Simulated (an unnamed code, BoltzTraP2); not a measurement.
## How the level of theory moves the band edges of Bi2Se3

Wanted: gap, extrema and masses of Bi2Se3 under several levels of theory at one cell.

Main program and level: unnamed code; DFT PBEsol, scalar-relativistic, plane waves, PAW, in the first sound run; inputs show where later runs differ.

Experimental background.

“Pressure-induced phase transition in Bi2Se3 at 3 GPa: electronic topological transition or not?” (2016, arxiv:1602.05854) quotes from earlier work for Bi2Se3, rhombohedral alpha (bulk crystal): band gap (bulk band gap, quoted from earlier experiment) about 0.35 eV [literature value quoted in passing; method, temperature and doping not given].

For Bi2Se3, rhombohedral tetradymite type (quoted from earlier work), “Nuclear magnetic resonance as a probe of electronic states of Bi2Se3” (2013, arxiv:1304.6768) quotes earlier work: effective mass (conduction electron effective mass from ARPES) 0.19 m0 [literature ARPES value used as input to the Pauli susceptibility; sample doping and …].

## 1. The structure

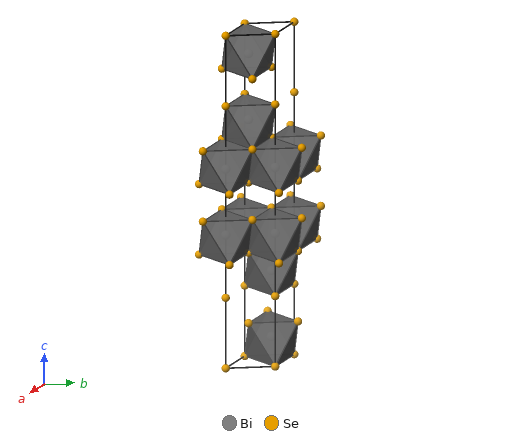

Start, viewed slightly off an axis; bismuth grey, selenium orange. This picture shows the conventional cell, with its axes. Bonds to atoms that aren't drawn are left out. Some periodic images of atoms are drawn too.

## 2. Run at the given cell

The cell keeps its given size, so that the results do not carry the functional's error in volume. The ions relax in it.

input.yaml reads:

```yaml
crystal:
  lattice:
    - [2.0715, 1.195981, 9.545333]
    - [-2.0715, 1.195981, 9.545333]
    - [0.0, -2.391962, 9.545333]
  atoms:
    - { symbol: Bi, position: [0.4008, 0.4008, 0.4008] }
    - { symbol: Bi, position: [0.5992, 0.5992, 0.5992] }
    - { symbol: Se, position: [1.0, 0.0, 0.0] }
    - { symbol: Se, position: [0.2117, 0.2117, 0.2117] }
    - { symbol: Se, position: [0.7883, 0.7883, 0.7883] }
kpoints:
  mp_grid: { grid: [12, 12, 12] }
hamiltonian:
  xc: pbesol
scf:
  occupations: { method: gaussian, width: 0.01 }
output:
  forces: true
  stress: true
  eigenvalues: true
  populations: true
  write_density: true
  write_potential: true
  elf: true
  volumetric_format: npy
relax:
  adjacent_minimum: "off"
  f_tol: 0.001
  max_steps: 60
```

Launch:

```
> dft run input.yaml --threads 4 --pin off --max-ram 16384MiB --backend cpu --events-out ev --progress --plain --runs-dir out
```

Numbers of over 12 decimals in the logs are rounded to 6 here.

Log:

```text
[...]
- { symbol: Bi, position: [0.599908, 0.599908, 0.599908] }
    - { symbol: Se, position: [1.0, 0.0, 0.0] }
    - { symbol: Se, position: [0.212038, 0.212038, 0.212038] }
    - { symbol: Se, position: [0.787962, 0.787962, 0.787962] }
--- Löwdin populations: 5 sites ---
  site symbol       q [e]
     0     Bi     14.3750
     1     Bi     14.3750
     2     Se     16.4720
     3     Se     16.2966
     4     Se     16.2966
  spilling = 0.002369 (of n_electrons = 78.000000)
[key lines of the parts left out:]
SCF converged after 5 iterations
Free energy (F): -40758.513728 eV
Fermi energy:    8.989128 eV
P = ⅓ Tr σ = -0.2735 GPa (-2.735 kbar)
```

It took 71 s on 4 threads of Arm Neoverse V2, shared host; peak memory 1.1 GiB; 4.7 min of CPU time.

Step by step:

| step | energy less that of the first step (eV) | largest force component (eV/Å) |
| --- | --- | --- |
| 1 | 0.0000 | 0.1517 |
| 2 | 0.0025 | 0.2258 |
| 3 | -0.0026 | 0.0022 |
| 4 | -0.0026 | 0.0004 |

Relaxation step 2 was tried and not accepted.

Forces are held to the 12 operations that the run works with; a distortion that breaks them can't arise in this run.

The atoms that moved most (Å):

| atom | dx | dy | dz | length |
| --- | --- | --- | --- | --- |
| Bi1 | 0.000 | 0.000 | -0.020 | 0.020 |
| Bi2 | 0.000 | 0.000 | 0.020 | 0.020 |
| Se4 | 0.000 | 0.000 | 0.010 | 0.010 |
| Se5 | 0.000 | 0.000 | -0.010 | 0.010 |

Numbers from this step:

```
free energy                         : -40758.5137 eV
pressure                            : -0.2735 GPa
energy per atom                     : -8151.7027 eV
volume per atom                     : 28.38 Å³
VBM k                               : 0, 0, 0
CBM k                               : 0, 0, 0
gap on the ground-state mesh        : 0.1272 eV
direct gap on the ground-state mesh : 0.1272 eV
```

The relaxation ends 0.5 meV an atom lower, with a largest force component of 3.5e-4 eV/Å.

## 3. Curvature at the band edges

Central differences along 13 directions give the curvature at each extremum. Two step lengths are used, which the caption names.

input.yaml reads:

```yaml
crystal:
  lattice:
    - [2.0714999284, 1.1959810413, 9.545333]
    - [-2.0714999284, 1.1959810413, 9.545333]
    - [0.0, -2.3919620826, 9.545333]
  atoms:
    - { symbol: Bi, position: [0.4000915469, 0.4000915469, 0.4000915469] }
    - { symbol: Bi, position: [0.5999084531, 0.5999084531, 0.5999084531] }
    - { symbol: Se, position: [1.0, 0.0, 0.0] }
    - { symbol: Se, position: [0.2120380909, 0.2120380909, 0.2120380909] }
    - { symbol: Se, position: [0.7879619091, 0.7879619091, 0.7879619091] }
kpoints:
  mp_grid: { grid: [12, 12, 12] }
hamiltonian:
  xc: pbesol
scf:
  occupations: { method: gaussian, width: 0.01 }
  n_extra_bands: 11
output:
  eigenvalues: true
  eigenstates:
    kpoints:
      - [0.0, 0.0, 0.0]
      - [0.002637516, -0.002637516, 0.0]
      - [0.00152277, 0.00152277, -0.003045541]
      - [0.012153495, 0.012153495, 0.012153495]
      - [0.002941766, -0.000788244, -0.002153522]
      - [0.000788244, -0.002941766, 0.002153522]
      - [0.010458824, 0.006728814, 0.008593819]
      - [-0.006728814, -0.010458824, -0.008593819]
      [... 257 more points cut here ...]
checkpoint:
  read: start.run
  write: ck
  compress: false
  write_wavefunctions: false
  write_every: 100000
```

Log:

```text
Warning: checkpoint.read: basis.xc_grid differs: saved 2, current 1 (points along each axis for each point of the dense box; where the key is left out runs that use forces, runs that use the stress, dielectric runs by a finite field, finite-displacement phonons, runs of phonons.displacement_patterns under a GGA or a meta-GGA, phonons by method: dfpt, dielectric runs by the response, runs on support functions, runs on [...]
[...]
--- Band table (eV; the first three rows and the last of 189) ---
  k-point 0: bands = [... 35 lower, 7.1048, 7.7117, 7.7117, 8.9255, 9.0528, 10.2770, 10.2770, 11.0107, ... 7 higher]
  k-point 1: bands = [... 35 lower, 7.4283, 7.5829, 7.6782, 8.5068, 9.6355, 10.4889, 10.5165, 11.2761, ... 7 higher]
  k-point 2: bands = [... 35 lower, 7.6054, 7.6274, 7.8260, 8.2480, 10.2444, 10.6690, 10.9590, 11.0882, ... 7 higher]
  k-point 188: bands = [... 35 lower, 7.3821, 7.5198, 7.5198, 8.4252, 9.5250, 10.5777, 10.5777, 10.9276, ... 7 higher]
[key lines of the parts left out:]
SCF converged after 3 iterations
Free energy (F): -40758.513738 eV
Fermi energy:    8.989132 eV
```

Wall time 28 s (4 threads); peak memory 1.1 GiB; 1.8 min of CPU time.

Numbers from this step:

```
gap                             : 0.1272 eV
least direct gap at the extrema : 0.1272 eV
```

Principal masses from central differences at 0.008 and 0.03 1/Å; none where several bands meet, where no mass tensor could be fitted or where the gap at the point is too small for a parabola; further search points (duplicates, points on the flank of a listed extremum, points without a mass tensor) are left out. Band extrema:

| band | point | k1 | k2 | k3 | valleys in the zone | degeneracy | E - E_VBM (eV) | direct gap there (eV) | m1 (m_e) | m2 (m_e) | m3 (m_e) | DOS mass of one valley (m_e) | conductivity mass (m_e) | non-parabolicity (1/eV) |
| --- | --- | --- | --- | --- | --- | --- | --- | --- | --- | --- | --- | --- | --- | --- |
| conduction | Γ | 0 | 0 | 0 | 1 | 1 | 0.1272 | 0.1272 | 0.0873 | 0.0898 | 0.0898 | 0.089 | 0.089 | 3.6 |
| conduction | (0.18,0.18,0.48) | 0.1823 | 0.1823 | 0.4849 | 6 | 1 | 0.7584 | 1.075 | 0.106 | 0.156 | 0.565 | 0.211 | 0.171 | 1.2 |
| conduction | L | 0 | 0 | -0.5 | 3 | 1 | 0.7912 | 1.353 | 0.0963 | 0.156 | 3.9 | 0.388 | 0.176 | 0.98 |
| valence | Γ | 0 | 0 | 0 | 1 | 1 | 0 | 0.1272 | 0.0869 | 0.151 | 0.151 | 0.126 | 0.121 | 5.7 |

The refined gap is 0.127 eV, within a few meV of the value on the ground-state mesh. Spin–orbit coupling is left out, and with these heavy atoms it can move the edges and change the masses.

## 4. Self-consistent run, PBE with spin–orbit coupling

This step: DFT PBE, spin-orbit coupling, plane waves, PAW (unnamed code).

input.yaml, the sections that differ from step 3:

```yaml
hamiltonian:
  xc: pbe
  pseudopotentials: { kind: paw_fr }
scf:
  occupations: { method: gaussian, width: 0.01 }
output:
  forces: true
  stress: true
  eigenvalues: true
  populations: true
magnetization:
  noncollinear: true
  spin_orbit: true
# crystal, kpoints: as in step 3
# checkpoint: removed
```

Log:

```text
[...]
non-collinear run that drives no moment, with spin-orbit: no starting moment large enough to seed its density (crystal.atoms[].spin), no starting occupations that ask for one, no magnetisation constraint and no magnetic field, so the semilocal B_xc is pinned to zero
Crystal: 5 atoms, lattice volume = 141.890 Å³
[...]
k-point 188: bands = [... 74 lower, 7.7454, 7.7454, 8.5424, 8.5424, 9.2711, 9.2711, 10.0299, 10.0299, ... 12 higher]
--- Löwdin populations: 5 sites ---
  site symbol       q [e]
     0     Bi     14.3952
     1     Bi     14.3952
     2     Se     16.4664
     3     Se     16.2841
     4     Se     16.2841
  spilling = 0.002244 (of n_electrons = 78.000000)
[key lines of the parts left out:]
SCF converged after 9 iterations
Magnetization: |M| = 0.0000 μB,  M = (+0.0000, +0.0000, +0.0000) μB
Free energy (F): -41285.981904 eV
Fermi energy:    8.919933 eV
P = ⅓ Tr σ = 2.9722 GPa (29.722 kbar)
```

Elapsed: 2.2 min, on 4 threads; peak memory 3.4 GiB; 8.5 min of CPU time.

This step gave:

- free energy: -41285.9819 eV
- pressure: 2.972 GPa
- energy per atom: -8257.1964 eV
- VBM k: 0.25, 0.3333, 0.3333
- gap on the ground-state mesh: 0.2509 eV
- direct gap on the ground-state mesh: 0.3665 eV

For the gap on the ground-state mesh, step 3 gave 0.127 eV; this run, with PBE spin-orbit and other band count, gives 0.251 eV.

## 5. Effective masses, PBE with spin–orbit coupling

input.yaml, the sections that differ from step 4:

```yaml
scf:
  occupations: { method: gaussian, width: 0.01 }
  n_extra_bands: 22
output:
  eigenvalues: true
  eigenstates:
    kpoints:
      - [0.0, 0.0, 0.0]
      - [0.002637516, -0.002637516, 0.0]
      - [0.00152277, 0.00152277, -0.003045541]
      - [0.012153495, 0.012153495, 0.012153495]
      - [0.002941766, -0.000788244, -0.002153522]
      - [0.000788244, -0.002941766, 0.002153522]
      - [0.010458824, 0.006728814, 0.008593819]
      - [-0.006728814, -0.010458824, -0.008593819]
      [... 204 more points cut here ...]
checkpoint:
  read: start.run
  write: ck
  compress: false
  write_wavefunctions: false
  write_every: 100000
# crystal, kpoints, hamiltonian, magnetization: as in step 4
```

Log:

```text
[...]
Crystal: 5 atoms, lattice volume = 141.890 Å³
Basis set: ecut = 420 eV, 2743 PW (Γ), FFT grids on a1−a3, a2−a3, a3
Bands: 100, of which v1, the nominal top of the filled ones, is band 78 counted from 1 (77 counted from 0)
Symmetry: 12 space group operations + 12 with time reversal
[...]
k-points: 189 of 1728
[...]
k-point 0: bands = [... 74 lower, 7.9290, 7.9290, 8.6785, 8.6785, 9.0450, 9.0450, 10.2582, 10.2582, ... 18 higher]
  k-point 1: bands = [... 74 lower, 7.8359, 7.8359, 8.5477, 8.5477, 9.3998, 9.3998, 10.1239, 10.1239, ... 18 higher]
  k-point 2: bands = [... 74 lower, 7.9767, 7.9767, 8.3703, 8.3703, 9.8811, 9.8811, 10.1852, 10.1852, ... 18 higher]
  k-point 188: bands = [... 74 lower, 7.7454, 7.7454, 8.5423, 8.5423, 9.2711, 9.2711, 10.0299, 10.0299, ... 18 higher]
[key lines of the parts left out:]
SCF converged after 3 iterations
Magnetization: |M| = 0.0000 μB,  M = (+0.0000, +0.0000, +0.0000) μB
Free energy (F): -41285.981928 eV
Fermi energy:    8.919901 eV
```

It took 5 min on 4 threads; peak memory 3.5 GiB.

Numbers from this step:

```yaml
gap: 0.2471 eV
valence_splittings: 0.4717, 0.95 eV below the top, at the valence-band maximum
least_direct_gap_at_the_extrema: 0.3665 eV
```

Principal masses from central differences at 0.008 and 0.03 1/Å; none where several bands meet, where no mass tensor could be fitted or where the gap at the point is too small for a parabola. Band extrema:

| band | point | k1 | k2 | k3 | valleys in the zone | degeneracy | E - E_VBM (eV) | direct gap there (eV) | m1 (m_e) | m2 (m_e) | m3 (m_e) | DOS mass of one valley (m_e) | conductivity mass (m_e) | non-parabolicity (1/eV) |
| --- | --- | --- | --- | --- | --- | --- | --- | --- | --- | --- | --- | --- | --- | --- |
| conduction | Γ | 0 | 0 | 0 | 1 | 2 | 0.2471 | 0.3665 | 1.05 | 1.06 | 1.33 | 1.14 | 1.13 | - |
| conduction | (0,0.42,0.58) | 0 | 0.4188 | -0.4188 | 6 | 2 | 1.113 | 1.39 | 0.146 | 0.29 | 0.83 | 0.328 | 0.261 | - |
| valence | (0.28,0.38,0.38) | 0.2848 | 0.3756 | 0.3756 | 6 | 2 | 0 | 0.392 | 0.102 | 0.155 | 0.803 | 0.234 | 0.172 | 3.3 |
| valence | (0.24,0.24,0.49) | 0.239 | 0.239 | 0.4912 | 6 | 2 | -0.017 | 0.6652 | 0.141 | 0.164 | 1.22 | 0.305 | 0.214 | - |

The gap goes from 0.13 eV at the first level to 0.25 eV.

## 6. Self-consistent run, BLYP

This step: DFT BLYP, scalar-relativistic, plane waves, PAW (unnamed code).

input.yaml, the sections that differ from step 5:

```yaml
hamiltonian:
  xc: blyp
scf:
  occupations: { method: gaussian, width: 0.01 }
output:
  forces: true
  stress: true
  eigenvalues: true
  populations: true
# crystal, kpoints: as in step 5
# magnetization: removed
# checkpoint: removed
```

Log:

```text
[...]
Crystal: 5 atoms, lattice volume = 141.890 Å³
Basis set: ecut = 420 eV, 2743 PW (Γ), FFT grids on a1−a3, a2−a3, a3, exchange–correlation on 60×60×144 points (8 copies of the dense FFT grid, shifted against one another)
Bands: 47, of which v1, the nominal top of the filled ones, is band 39 counted from 1 (38 counted from 0)
Symmetry: 12 space group operations
[...]
k-point 2: bands = [... 35 lower, 8.1432, 8.1891, 8.3867, 8.7657, 10.8440, 11.2444, 11.4839, 11.6727, ... 4 higher]
  k-point 188: bands = [... 35 lower, 7.9606, 8.0709, 8.0709, 8.9967, 10.1533, 11.1196, 11.1196, 11.5193, ... 4 higher]
--- Löwdin populations: 5 sites ---
  site symbol       q [e]
     0     Bi     14.3407
     1     Bi     14.3407
     2     Se     16.5098
     3     Se     16.3195
     4     Se     16.3195
  spilling = 0.002178 (of n_electrons = 78.000000)
[key lines of the parts left out:]
SCF converged after 8 iterations
Free energy (F): -41292.722839 eV
Fermi energy:    9.596303 eV
P = ⅓ Tr σ = 6.3391 GPa (63.391 kbar)
```

Run time: 17 s. Hardware: 4 threads; peak memory 1.1 GiB.

Numbers from this step:

```
free energy                         : -41292.7228 eV
pressure                            : 6.339 GPa
energy per atom                     : -8258.5446 eV
VBM k                               : 0, 0, 0
gap on the ground-state mesh        : 0.2576 eV
direct gap on the ground-state mesh : 0.2576 eV
```

For the gap on the ground-state mesh, step 3 gave 0.127 eV; this run, with BLYP and other band count, gives 0.258 eV.

## 7. Effective masses, BLYP

Against step 3, at the same geometry, the functional changes.

input.yaml, the sections that differ from step 6:

```yaml
scf:
  occupations: { method: gaussian, width: 0.01 }
  n_extra_bands: 11
output:
  eigenvalues: true
  eigenstates:
    kpoints:
      - [0.0, 0.0, 0.0]
      - [0.002637516, -0.002637516, 0.0]
      - [0.00152277, 0.00152277, -0.003045541]
      - [0.012153495, 0.012153495, 0.012153495]
      - [0.002941766, -0.000788244, -0.002153522]
      - [0.000788244, -0.002941766, 0.002153522]
      - [0.010458824, 0.006728814, 0.008593819]
      - [-0.006728814, -0.010458824, -0.008593819]
      [... 257 more points cut here ...]
checkpoint:
  read: start.run
  write: ck
  compress: false
  write_wavefunctions: false
  write_every: 100000
# crystal, kpoints, hamiltonian: as in step 6
```

Total energies of two functionals don't compare.

Log:

```text
[...]
Crystal: 5 atoms, lattice volume = 141.890 Å³
Basis set: ecut = 420 eV, 2743 PW (Γ), FFT grids on a1−a3, a2−a3, a3, exchange–correlation on 60×60×144 points (8 copies of the dense FFT grid, shifted against one another)
Bands: 50, of which v1, the nominal top of the filled ones, is band 39 counted from 1 (38 counted from 0)
Symmetry: 12 space group operations
[...]
k-points: 189 of 1728
[...]
--- Band table (eV; the first three rows and the last of 189) ---
  k-point 0: bands = [... 35 lower, 7.6492, 8.2629, 8.2629, 9.4675, 9.7251, 10.8268, 10.8268, 11.6117, ... 7 higher]
  k-point 1: bands = [... 35 lower, 7.9710, 8.1341, 8.2060, 9.0652, 10.2643, 11.0572, 11.0589, 11.8313, ... 7 higher]
  k-point 2: bands = [... 35 lower, 8.1432, 8.1891, 8.3867, 8.7657, 10.8440, 11.2444, 11.4839, 11.6727, ... 7 higher]
  k-point 188: bands = [... 35 lower, 7.9606, 8.0709, 8.0709, 8.9968, 10.1533, 11.1196, 11.1196, 11.5193, ... 7 higher]
[key lines of the parts left out:]
SCF converged after 2 iterations
Free energy (F): -41292.722839 eV
Fermi energy:    9.596324 eV
```

Elapsed: 25 s, on 4 threads; peak memory 1.1 GiB; 98 s of CPU time.

Numbers from this step:

```yaml
gap: 0.2576 eV
least_direct_gap_at_the_extrema: 0.2576 eV
```

Principal masses from central differences at 0.008 and 0.03 1/Å; none where several bands meet, where no mass tensor could be fitted or where the gap at the point is too small for a parabola; further search points (duplicates, points on the flank of a listed extremum, points without a mass tensor) are left out. Band extrema:

| band | point | k1 | k2 | k3 | valleys in the zone | degeneracy | E - E_VBM (eV) | direct gap there (eV) | m1 (m_e) | m2 (m_e) | m3 (m_e) | DOS mass of one valley (m_e) | conductivity mass (m_e) | non-parabolicity (1/eV) |
| --- | --- | --- | --- | --- | --- | --- | --- | --- | --- | --- | --- | --- | --- | --- |
| conduction | Γ | 0 | 0 | 0 | 1 | 1 | 0.2576 | 0.2576 | 0.1 | 0.1 | 0.166 | 0.118 | 0.115 | 2.1 |
| conduction | (0.18,0.18,0.49) | 0.1846 | 0.1846 | 0.4915 | 6 | 1 | 0.852 | 1.175 | 0.113 | 0.169 | 0.639 | 0.23 | 0.184 | 1.2 |
| conduction | L | 0 | 0 | -0.5 | 3 | 1 | 0.8892 | 1.435 | 0.103 | 0.167 | 5.08 | 0.444 | 0.189 | 0.99 |
| valence | Γ | 0 | 0 | 0 | 1 | 1 | 0 | 0.2576 | 0.156 | 0.156 | 0.163 | 0.158 | 0.158 | - |

The gap goes from 0.13 eV at the first level to 0.26 eV.

## 8. Ground state, r2SCAN

The same cell under r2SCAN, with the cutoff that its files recommend.

This step: DFT r2SCAN, scalar-relativistic, plane waves, PAW (unnamed code).

input.yaml, the sections that differ from step 7:

```yaml
hamiltonian:
  xc: r2scan
scf:
  occupations: { method: gaussian, width: 0.01 }
output:
  forces: true
  stress: true
  eigenvalues: true
  populations: true
# crystal, kpoints: as in step 7
# checkpoint: removed
```

Log:

```text
[...]
Crystal: 5 atoms, lattice volume = 141.890 Å³
Basis set: ecut = 500 eV, 3587 PW (Γ), FFT grids on a1−a3, a2−a3, a3, exchange–correlation on 128×128×288 points (64 copies of the dense FFT grid, shifted against one another)
Bands: 47, of which v1, the nominal top of the filled ones, is band 39 counted from 1 (38 counted from 0)
Symmetry: 12 space group operations
[...]
k-point 2: bands = [... 35 lower, 7.4353, 7.5696, 7.7751, 8.1739, 10.4829, 10.9112, 11.1136, 11.3612, ... 4 higher]
  k-point 188: bands = [... 35 lower, 7.3546, 7.3546, 7.4350, 8.4764, 9.7498, 10.7287, 10.7287, 11.1974, ... 4 higher]
--- Löwdin populations: 5 sites ---
  site symbol       q [e]
     0     Bi     14.2852
     1     Bi     14.2852
     2     Se     16.5470
     3     Se     16.3468
     4     Se     16.3468
  spilling = 0.002423 (of n_electrons = 78.000000)
[key lines of the parts left out:]
SCF converged after 7 iterations
Free energy (F): -41258.596365 eV
Fermi energy:    9.149452 eV
P = ⅓ Tr σ = 1.4437 GPa (14.437 kbar)
```

Elapsed: 34 s, on 4 threads; peak memory 1.5 GiB; 2.3 min of CPU time.

Numbers from this step:

| Item | Value |
| --- | --- |
| free energy | -41258.5964 eV |
| pressure | 1.444 GPa |
| energy per atom | -8251.7193 eV |
| gap on the ground-state mesh | 0.4768 eV |
| direct gap on the ground-state mesh | 0.4768 eV |

Against step 6 (now r2SCAN and cutoff 500 eV), the gap on the ground-state mesh goes from 0.258 to 0.477 eV and the pressure goes from 6.34 GPa to 1.44 GPa.

(Part 1 of 2 ends here.)

[Launcher and loader lines and one remark on files are left out of these logs.]

[Logs are printed without paths, hosts, clocks, repeated set-up lines and the standing remarks that a program may print on its own settings, such as how far it seeks lower states.]

[Hosts, paths, dates, database ids (printed as entryN), source tags and the programs' standing remarks are cut or masked in the printed files.]
